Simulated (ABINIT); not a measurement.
# AlN: electron–phonon self-energy of the band edges in ABINIT, part 2 of 3

How far do phonons shift the band edges of AlN, and how fast does the sum over wavevectors converge?

ABINIT 10.8.3; DFT LDA, scalar-relativistic, plane waves, PseudoDojo norm-conserving pseudopotentials.

So far. Step 3 (Ground state): The run ends at a pressure of -0.01 GPa. Step 4 (Linear response on the coarse mesh): The ε∞ is isotropic, 4.99. The relaxed cell has a = 4.004 Å (conventional setting).

## Step 7: The electron–phonon self-energy, k-mesh 8×8×8, fine mesh 8×8×8

A denser mesh for the sum, with the potentials interpolated from the coarse one.

The input, eph_q8.abi:

```
# electron-phonon self-energy
optdriver 7
eph_task 4
getddb_filepath "merged_DDB"
getdvdb_filepath "merged_DVDB"
getwfk_filepath "nscf8_14o_WFK"
getpot_filepath "gso_POT"
ddb_ngqpt 4 4 4
eph_ngqpt_fine 8 8 8
eph_stern 1
eph_intmeth 1
zcut 0.01 eV
tmesh 0.0 100.0 9
gw_qprange 0
symsigma 1
eph_frohl_ntheta 12
nfreqsp 241
freqspmax 2.4 eV
prtphdos 0
mixprec 1
boxcutmin 1.1
tolwfr 1.0d-14

# basis, mesh and filling
ecut 42.0
ngkpt 8 8 8
nshiftk 1
shiftk 0.0 0.0 0.0
istwfk *1
occopt 1
nband 14
nstep 100
diemac 9.0
prtebands 0
prtgsr 0

# cell and atoms
acell 5.349811162 5.349811162 5.349811162
rprim 
    -0.7071067812 0.0 0.7071067812
    0.0 0.7071067812 0.7071067812
    -0.7071067812 0.7071067812 0.0
ntypat 2
znucl 13 7
natom 2
typat 1 2
xred 
    0.5 0.5 0.5
    0.0 0.0 0.0
pp_dirpath "./pseudo"
pseudos "Al.upf, N.upf"
```

Run with:

```bash
OMP_NUM_THREADS=1 mpirun -n 5 abinit eph_q8.abi > eph_q8.log
```

Numbers of over 12 decimals in the logs are rounded to 6 here.

What it wrote:

```text
- input  file    -> eph_q8.abi
- output file    -> eph_q8.abo
- root for input  files -> eph_q8i
- root for output files -> eph_q8o

 Symmetries : space group Fm -3 m (#225); Bravais cF (face-center cubic)
================================================================================
 Values of the parameters that define the memory need of the present run
     intxc =       0    ionmov =       0      iscf =       7    lmnmax =       6
     lnmax =       6     mgfft =      18  mpssoang =       3    mqgrid =    3001
[...]
tolwfr      1.00000000E-14
            tmesh      0.00000000E+00  1.00000000E+02  9.00000000E+00
            typat      1  2
           xangst     -2.0018179878E+00  2.0018179878E+00  2.0018179878E+00
[...]
xcart     -3.7828877508E+00  3.7828877508E+00  3.7828877508E+00
                       0.0000000000E+00  0.0000000000E+00  0.0000000000E+00
             xred      5.0000000000E-01  5.0000000000E-01  5.0000000000E-01
                       0.0000000000E+00  0.0000000000E+00  0.0000000000E+00
             zcut      3.67493222E-04 Hartree
            znucl       13.00000    7.00000

================================================================================
```

Elapsed: 10 s, on 5 MPI ranks of Intel Xeon at 2.80GHz (Skylake/Cascade Lake), shared host; peak memory 0.1 GiB; 50 s of CPU time.

Bands 1 to 4 are filled; E_QP and Z are left blank where the level sits near a pole and the linearised equation fails. Self energy, by row:

```
T (K)   k1   k2  k3  band  E_KS (eV)  E_QP (eV)  E_QP - E_KS (eV)  Re Sigma(E_KS) (eV)  Im Sigma(E_KS) (eV)      Z  Fan-Migdal (eV)  Debye-Waller (eV)
    0    0    0   0     2      9.845      10.03             0.181                0.217               -0.002  0.833           -2.513               2.73
    0    0    0   0     3      9.845      10.03             0.181                0.217               -0.002  0.833           -2.513               2.73
    0    0    0   0     4      9.845      10.03             0.181                0.217               -0.002  0.833           -2.513               2.73
    0    0    0   0     5      16.05      15.76            -0.296               -0.355               -0.002  0.835           -0.687              0.332
  300    0    0   0     2      9.845      10.03             0.181                0.227               -0.003  0.796            -3.16              3.388
  300    0    0   0     3      9.845      10.03             0.181                0.227               -0.003  0.796            -3.16              3.388
  300    0    0   0     4      9.845      10.03             0.181                0.227               -0.003  0.796            -3.16              3.388
  300    0    0   0     5      16.05      15.74             -0.31               -0.391               -0.003  0.793           -0.814              0.423
  600    0    0   0     2      9.845      10.03              0.18                0.271               -0.005  0.664           -4.938              5.209
  600    0    0   0     3      9.845      10.03              0.18                0.271               -0.005  0.664           -4.938              5.209
  600    0    0   0     4      9.845      10.03              0.18                0.271               -0.005  0.664           -4.938              5.209
  600    0    0   0     5      16.05      15.71            -0.345               -0.511               -0.005  0.674           -1.172              0.661
    0  0.5  0.5   0     3       6.96          -                 -               -0.084               -0.085      -           -1.933               1.85
    0  0.5  0.5   0     4       6.96          -                 -               -0.084               -0.085      -           -1.933               1.85
    0  0.5  0.5   0     5      14.61      14.41            -0.201                -0.21                    0  0.955           -0.333              0.122
  300  0.5  0.5   0     3       6.96          -                 -               -0.096                -0.09      -           -2.394              2.298
  300  0.5  0.5   0     4       6.96          -                 -               -0.096                -0.09      -           -2.394              2.298
  300  0.5  0.5   0     5      14.61       14.4            -0.213               -0.225               -0.001  0.948           -0.406              0.181
  600  0.5  0.5   0     3       6.96          -                 -               -0.138                -0.11      -           -3.676              3.537
  600  0.5  0.5   0     4       6.96          -                 -               -0.138                -0.11      -           -3.676              3.537
  600  0.5  0.5   0     5      14.61      14.36             -0.25                -0.27               -0.001  0.926           -0.579              0.309
```

Non-adiabatic Allen-Heine-Cardona theory, fixed cell. Table of shift of the fundamental gap, on the mass shell by temperature:

```csv
temperature (K),"shift of the fundamental gap, on the mass shell (meV)"
0,-427
100,-429
200,-436
300,-452
400,-477
500,-507
600,-541
700,-579
800,-618
```

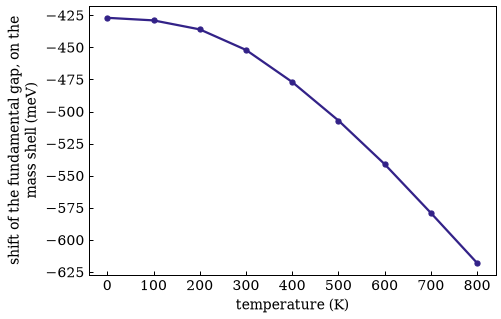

Shift of the fundamental gap, on the mass shell, plotted against temperature.

On the mass shell the zero-point shift moves by +194 meV from the mesh before.

## Step 8: The electron–phonon self-energy, k-mesh 16×16×16, fine mesh 16×16×16

A denser mesh for the sum, with the potentials interpolated from the coarse one.

eph_q16.abi, as its differences from eph_q8.abi of step 7:

```diff
@@ -5,6 +5,6 @@
 getdvdb_filepath "merged_DVDB"
-getwfk_filepath "nscf8_14o_WFK"
+getwfk_filepath "nscf16_14o_WFK"
 getpot_filepath "gso_POT"
 ddb_ngqpt 4 4 4
-eph_ngqpt_fine 8 8 8
+eph_ngqpt_fine 16 16 16
 eph_stern 1
@@ -25,3 +25,3 @@
 ecut 42.0
-ngkpt 8 8 8
+ngkpt 16 16 16
 nshiftk 1
```

Run with:

```bash
OMP_NUM_THREADS=1 mpirun -n 5 abinit eph_q16.abi > eph_q16.log
```

What it wrote:

```text
- input  file    -> eph_q16.abi
- output file    -> eph_q16.abo
- root for input  files -> eph_q16i
- root for output files -> eph_q16o

 Symmetries : space group Fm -3 m (#225); Bravais cF (face-center cubic)
================================================================================
 Values of the parameters that define the memory need of the present run
     intxc =       0    ionmov =       0      iscf =       7    lmnmax =       6
     lnmax =       6     mgfft =      18  mpssoang =       3    mqgrid =    3001
[...]
tolwfr      1.00000000E-14
            tmesh      0.00000000E+00  1.00000000E+02  9.00000000E+00
            typat      1  2
           xangst     -2.0018179878E+00  2.0018179878E+00  2.0018179878E+00
[...]
xcart     -3.7828877508E+00  3.7828877508E+00  3.7828877508E+00
                       0.0000000000E+00  0.0000000000E+00  0.0000000000E+00
             xred      5.0000000000E-01  5.0000000000E-01  5.0000000000E-01
                       0.0000000000E+00  0.0000000000E+00  0.0000000000E+00
             zcut      3.67493222E-04 Hartree
            znucl       13.00000    7.00000

================================================================================
```

Elapsed: 43 s, on 5 MPI ranks; peak memory 0.14 GiB.

Bands 1 to 4 are filled; E_QP and Z are left blank where the level sits near a pole and the linearised equation fails. Self energy, by row:

```
T (K)   k1   k2  k3  band  E_KS (eV)  E_QP (eV)  E_QP - E_KS (eV)  Re Sigma(E_KS) (eV)  Im Sigma(E_KS) (eV)      Z  Fan-Migdal (eV)  Debye-Waller (eV)
    0    0    0   0     2      9.845       9.98             0.136                 0.19               -0.004  0.712           -2.554              2.744
    0    0    0   0     3      9.845       9.98             0.136                 0.19               -0.004  0.712           -2.554              2.744
    0    0    0   0     4      9.845       9.98             0.136                 0.19               -0.004  0.712           -2.554              2.744
    0    0    0   0     5      16.05      15.82            -0.228               -0.295               -0.007  0.772           -0.629              0.334
  300    0    0   0     2      9.845      9.975             0.131                0.202               -0.006  0.649           -3.278              3.479
  300    0    0   0     3      9.845      9.975             0.131                0.202               -0.006  0.649           -3.278              3.479
  300    0    0   0     4      9.845      9.975             0.131                0.202               -0.006  0.649           -3.278              3.479
  300    0    0   0     5      16.05       15.8            -0.249               -0.333               -0.008  0.748           -0.767              0.434
  600    0    0   0     2      9.845          -                 -                0.242               -0.012      -           -5.149              5.391
  600    0    0   0     3      9.845          -                 -                0.242               -0.012      -           -5.149              5.391
  600    0    0   0     4      9.845          -                 -                0.242               -0.012      -           -5.149              5.391
  600    0    0   0     5      16.05      15.75            -0.304               -0.462               -0.012  0.659           -1.145              0.683
    0  0.5  0.5   0     3       6.96          -                 -                0.131               -0.127      -           -1.728              1.859
    0  0.5  0.5   0     4       6.96          -                 -                0.131               -0.127      -           -1.728              1.859
    0  0.5  0.5   0     5      14.61      14.46            -0.154               -0.172               -0.001  0.895           -0.295              0.123
  300  0.5  0.5   0     3       6.96          -                 -                0.129               -0.142      -           -2.232               2.36
  300  0.5  0.5   0     4       6.96          -                 -                0.129               -0.142      -           -2.232               2.36
  300  0.5  0.5   0     5      14.61      14.45            -0.166               -0.188               -0.001  0.882           -0.374              0.186
  600  0.5  0.5   0     3       6.96          -                 -                 0.13               -0.201      -           -3.531              3.661
  600  0.5  0.5   0     4       6.96          -                 -                 0.13               -0.201      -           -3.531              3.661
  600  0.5  0.5   0     5      14.61      14.41            -0.198               -0.245               -0.002  0.806           -0.564              0.319
```

Non-adiabatic Allen-Heine-Cardona theory, fixed cell. Shift of the fundamental gap, on the mass shell against temperature:

| temperature (K) | shift of the fundamental gap, on the mass shell (meV) |
| --- | --- |
| 0 | -362 |
| 100 | -363 |
| 200 | -372 |
| 300 | -390 |
| 400 | -416 |
| 500 | -449 |
| 600 | -487 |
| 700 | -529 |
| 800 | -572 |

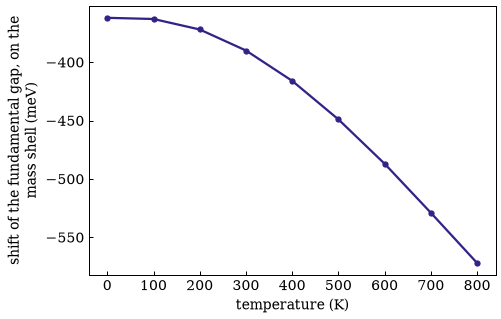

Shift of the fundamental gap, on the mass shell against temperature.

On the mass shell the zero-point shift moves by +65 meV from the mesh before.

## Step 9: Self-energy, k-mesh 24×24×24, fine mesh 24×24×24

A denser mesh for the sum, with the potentials interpolated from the coarse one.

eph_q24.abi, as its differences from eph_q16.abi of step 8:

```diff
@@ -5,6 +5,6 @@
 getdvdb_filepath "merged_DVDB"
-getwfk_filepath "nscf16_14o_WFK"
+getwfk_filepath "nscf24_14o_WFK"
 getpot_filepath "gso_POT"
 ddb_ngqpt 4 4 4
-eph_ngqpt_fine 16 16 16
+eph_ngqpt_fine 24 24 24
 eph_stern 1
@@ -25,3 +25,3 @@
 ecut 42.0
-ngkpt 16 16 16
+ngkpt 24 24 24
 nshiftk 1
```

Run with:

```bash
OMP_NUM_THREADS=1 mpirun -n 5 abinit eph_q24.abi > eph_q24.log
```

What it wrote:

```text
- input  file    -> eph_q24.abi
- output file    -> eph_q24.abo
- root for input  files -> eph_q24i
- root for output files -> eph_q24o

 Symmetries : space group Fm -3 m (#225); Bravais cF (face-center cubic)
================================================================================
 Values of the parameters that define the memory need of the present run
     intxc =       0    ionmov =       0      iscf =       7    lmnmax =       6
     lnmax =       6     mgfft =      18  mpssoang =       3    mqgrid =    3001
[...]
tolwfr      1.00000000E-14
            tmesh      0.00000000E+00  1.00000000E+02  9.00000000E+00
            typat      1  2
           xangst     -2.0018179878E+00  2.0018179878E+00  2.0018179878E+00
[...]
xcart     -3.7828877508E+00  3.7828877508E+00  3.7828877508E+00
                       0.0000000000E+00  0.0000000000E+00  0.0000000000E+00
             xred      5.0000000000E-01  5.0000000000E-01  5.0000000000E-01
                       0.0000000000E+00  0.0000000000E+00  0.0000000000E+00
             zcut      3.67493222E-04 Hartree
            znucl       13.00000    7.00000

================================================================================
```

The job ended after 75 s (5 MPI ranks; peak memory 0.22 GiB).

Bands 1 to 4 are filled; E_QP and Z are left blank where the level sits near a pole and the linearised equation fails. Self energy, by row:

| T (K) | k1 | k2 | k3 | band | E_KS (eV) | E_QP (eV) | E_QP - E_KS (eV) | Re Sigma(E_KS) (eV) | Im Sigma(E_KS) (eV) | Z | Fan-Migdal (eV) | Debye-Waller (eV) |
| --- | --- | --- | --- | --- | --- | --- | --- | --- | --- | --- | --- | --- |
| 0 | 0 | 0 | 0 | 2 | 9.845 | 9.967 | 0.123 | 0.187 | -0.005 | 0.656 | -2.56 | 2.747 |
| 0 | 0 | 0 | 0 | 3 | 9.845 | 9.967 | 0.123 | 0.187 | -0.005 | 0.656 | -2.56 | 2.747 |
| 0 | 0 | 0 | 0 | 4 | 9.845 | 9.967 | 0.123 | 0.187 | -0.005 | 0.656 | -2.56 | 2.747 |
| 0 | 0 | 0 | 0 | 5 | 16.05 | 15.81 | -0.245 | -0.299 | -0.011 | 0.821 | -0.633 | 0.334 |
| 300 | 0 | 0 | 0 | 2 | 9.845 | 9.971 | 0.126 | 0.198 | -0.009 | 0.637 | -3.312 | 3.51 |
| 300 | 0 | 0 | 0 | 3 | 9.845 | 9.971 | 0.126 | 0.198 | -0.009 | 0.637 | -3.312 | 3.51 |
| 300 | 0 | 0 | 0 | 4 | 9.845 | 9.971 | 0.126 | 0.198 | -0.009 | 0.637 | -3.312 | 3.51 |
| 300 | 0 | 0 | 0 | 5 | 16.05 | 15.79 | -0.265 | -0.34 | -0.016 | 0.777 | -0.778 | 0.438 |
| 600 | 0 | 0 | 0 | 2 | 9.845 | 10.01 | 0.163 | 0.235 | -0.032 | 0.693 | -5.218 | 5.453 |
| 600 | 0 | 0 | 0 | 3 | 9.845 | 10.01 | 0.163 | 0.235 | -0.032 | 0.693 | -5.218 | 5.453 |
| 600 | 0 | 0 | 0 | 4 | 9.845 | 10.01 | 0.163 | 0.235 | -0.032 | 0.693 | -5.218 | 5.453 |
| 600 | 0 | 0 | 0 | 5 | 16.05 | 15.77 | -0.286 | -0.498 | -0.045 | 0.575 | -1.189 | 0.691 |
| 0 | 0.5 | 0.5 | 0 | 3 | 6.96 | 7.025 | 0.064 | 0.126 | -0.161 | 0.511 | -1.735 | 1.861 |
| 0 | 0.5 | 0.5 | 0 | 4 | 6.96 | 7.025 | 0.064 | 0.126 | -0.161 | 0.511 | -1.735 | 1.861 |
| 0 | 0.5 | 0.5 | 0 | 5 | 14.61 | 14.47 | -0.139 | -0.165 | -0.002 | 0.839 | -0.289 | 0.123 |
| 300 | 0.5 | 0.5 | 0 | 3 | 6.96 | - | - | 0.121 | -0.182 | - | -2.261 | 2.381 |
| 300 | 0.5 | 0.5 | 0 | 4 | 6.96 | - | - | 0.121 | -0.182 | - | -2.261 | 2.381 |
| 300 | 0.5 | 0.5 | 0 | 5 | 14.61 | - | - | -0.18 | -0.008 | - | -0.368 | 0.188 |
| 600 | 0.5 | 0.5 | 0 | 3 | 6.96 | - | - | 0.117 | -0.249 | - | -3.586 | 3.703 |
| 600 | 0.5 | 0.5 | 0 | 4 | 6.96 | - | - | 0.117 | -0.249 | - | -3.586 | 3.703 |
| 600 | 0.5 | 0.5 | 0 | 5 | 14.61 | - | - | -0.221 | -0.059 | - | -0.544 | 0.322 |

Non-adiabatic Allen-Heine-Cardona theory, fixed cell. Table of shift of the fundamental gap, on the mass shell by temperature:

```csv
temperature (K),"shift of the fundamental gap, on the mass shell (meV)"
0,-352
100,-354
200,-363
300,-378
400,-400
500,-426
600,-456
700,-488
800,-521
```

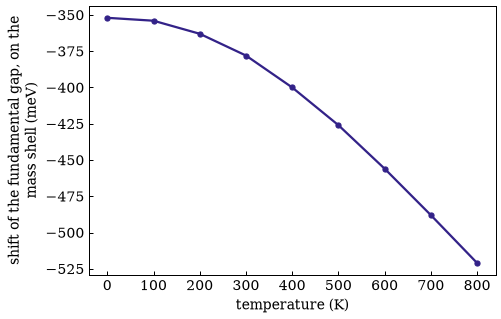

Shift of the fundamental gap, on the mass shell against temperature.

On the mass shell the zero-point shift moves by +10 meV from the mesh before.

## Step 10: Bands for the sum, k-mesh 32×32×32

The geometry of step 5 again, with the k-mesh changed.

The input, nscf32_14.abi:

```
# bands on the mesh of the sum
iscf -2
getden_filepath "gso_DEN"
tolwfr 1.0d-16
nbdbuf 4
prtwf 1

# basis, mesh and filling
ecut 42.0
ngkpt 32 32 32
nshiftk 1
shiftk 0.0 0.0 0.0
istwfk *1
occopt 1
nband 18
nstep 100
diemac 9.0
prtebands 0
prtgsr 0

# cell and atoms
acell 5.349811162 5.349811162 5.349811162
rprim 
    -0.7071067812 0.0 0.7071067812
    0.0 0.7071067812 0.7071067812
    -0.7071067812 0.7071067812 0.0
ntypat 2
znucl 13 7
natom 2
typat 1 2
xred 
    0.5 0.5 0.5
    0.0 0.0 0.0
pp_dirpath "./pseudo"
pseudos "Al.upf, N.upf"
```

The mesh is denser.

Run with:

```bash
OMP_NUM_THREADS=1 mpirun -n 5 abinit nscf32_14.abi > nscf32_14.log
```

What it wrote:

```text
- input  file    -> nscf32_14.abi
- output file    -> nscf32_14.abo
- root for input  files -> nscf32_14i
- root for output files -> nscf32_14o

 Symmetries : space group Fm -3 m (#225); Bravais cF (face-center cubic)
================================================================================
 Values of the parameters that define the memory need of the present run
     intxc =       0    ionmov =       0      iscf =      -2    lmnmax =       6
     lnmax =       6     mgfft =      32  mpssoang =       3    mqgrid =    3001
[...]
[...]
                       outvars : Printing only first  50 k-points.
           xangst     -2.0018179878E+00  2.0018179878E+00  2.0018179878E+00
[...]
xcart     -3.7828877508E+00  3.7828877508E+00  3.7828877508E+00
                       0.0000000000E+00  0.0000000000E+00  0.0000000000E+00
             xred      5.0000000000E-01  5.0000000000E-01  5.0000000000E-01
                       0.0000000000E+00  0.0000000000E+00  0.0000000000E+00
            znucl       13.00000    7.00000

================================================================================
```

Wall time 2.3 min (5 MPI ranks); peak memory 0.14 GiB; 11 min of CPU time.

(Continued in part 3 of 3.)

[Launcher and loader lines and one remark on files are left out of these logs.]

[Logs are printed without paths, hosts, clocks, repeated set-up lines and the standing remarks that a program may print on its own settings, such as how far it seeks lower states.]

[Hosts, paths, dates, database ids (printed as entryN), source tags and the programs' standing remarks are cut or masked in the printed files.]
